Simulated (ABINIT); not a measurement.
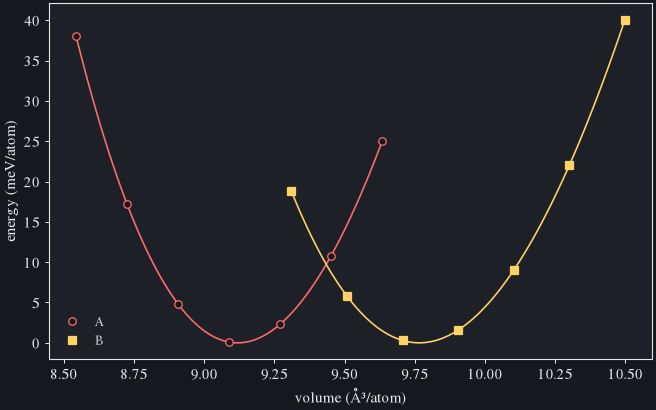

The figure compares two calculations of the energy against volume, each curve from its own zero. The first is for NbB₂, space group P6/mmm (No. 191).

The cell holds 3 atoms.

Calculation (ABINIT 10.8.3): plane-wave DFT, no spin polarisation; energies at scaled volumes of the given cell, shape and fractions fixed, counted from the fit's minimum, third-order Birch-Murnaghan fit. Level: PBEsol.

k mesh 10×10×8; occupations Fermi–Dirac; smearing width 0.05 eV; potentials PseudoDojo NC SR PBEsol v0.4.1 standard; wave cutoff 1116 eV.

In the second, Nb is replaced by Hf on all its sites, which gives HfB₂ in the same structure. The second calculation uses wave cutoff 1034.0327 eV.

Question: Which of A and B is the second calculation, and what did the change do?

Answer: B. The equilibrium volume rises from 9.12 to 9.77 Å³/atom (+7.1 %) and the bulk modulus falls from 302 to 263 GPa (−13 %).

For both, limits of the calculation: pressures at fixed basis lie under the slope of the energies; shape and atomic fractions are frozen while scaling, which makes layered, chain and framework solids too stiff.

V0 and the bulk modulus come from third-order Birch–Murnaghan fits.

Of two timed runs behind this (PBEsol equation of state; inputs of 3 atoms), the shorter took 4.7 min of wall time and the longer 6.2 min, on one thread of Arm Neoverse V1 or Arm Neoverse V2. Launch command: `abinit run.abi > log 2>&1`. The hosts were shared, so the times are rough.
